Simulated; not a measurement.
Band edges of a single layer of MoSeS (space group of the slab cell P3m1).

The calculation's input:

```yaml
crystal:
  lattice:
    - [3.2525112, 0.0, 0.0]
    - [-1.6262556, 2.81675733, 0.0]
    - [0.0, 0.0, 16.20653151]
  atoms:
    - { symbol: Mo, position: [0.0, 0.0, 0.50529148] }
    - { symbol: Se, position: [0.33333333, 0.66666667, 0.40107286] }
    - { symbol: S, position: [0.33333333, 0.66666667, 0.59892714] }
basis:
  ecutwfc: 420
kpoints:
  mp_grid: { grid: [24, 24, 1] }
hamiltonian:
  xc: pbe
scf:
  occupations: { method: gaussian, width: 0.05 }
output:
  forces: true
  eigenvalues: true
  eigenstates:
    nscf_kmesh: { grid: [36, 36, 1] }
    top_band: c12
    de_dk: true
    localisation: true
checkpoint:
  write: ck
  compress: false
  write_wavefunctions: false
  write_every: 100000
magnetization:
  noncollinear: true
  spin_orbit: true
```

Command:

```sh
dft run input.yaml --threads 1 --pin off --max-ram 3072MiB --backend cpu --events-out ev --progress --plain --runs-dir out
```

Method: DFT PBE, spin-orbit coupling, plane waves, PAW; levels and slopes on a dense k mesh at the converged density. Non-magnetic. The levels come from a k mesh of 36×36×1 points. The geometry was not relaxed. The cell comes from a database of computed structures, not from a measurement.

Masses come from a second pass at points close to the extrema; at the energies drawn a band may no longer be parabolic.

The gap is direct, 1.45 eV at this level of theory, which underestimates gaps and can reorder valleys that lie close. Another valley lies within 0.05 eV of an edge, so the kind of gap can change with the cell or the functional.

Valence band: two equivalent maxima at K, mass 0.57 mₑ in all directions; one maximum at Γ, 0.02 eV below the edge, mass 3.92 mₑ in all directions (mean of a spin-orbit pair that splits linearly in k, by up to ±0.058 eV Å along the axes). Band 36 forms the valence edge; band 35 begins 0.02 eV lower (at Γ).
Conduction band: two equivalent minima at K, mass 0.45 mₑ in all directions; six equivalent minima on the K–Γ line, 0.24 eV above the edge, principal masses 0.58 and 1.12 mₑ. Band 37 forms the conduction edge; band 38 begins 0.01 eV higher (at K). Another band lies within 0.06 eV there, so the masses may hold only close to the extrema.

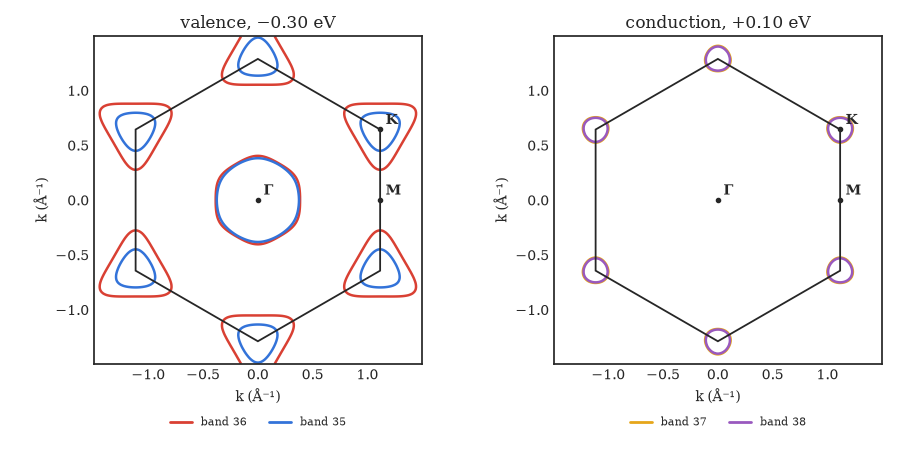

Constant-energy contours near the two band edges, measured from each edge.

Timing: a run of the calculation behind this (3 atoms in its input) took 12 min of wall time on one thread of Arm Neoverse N1, with a peak memory of 1.1 GiB. The host was shared with other jobs. The program was a development build.
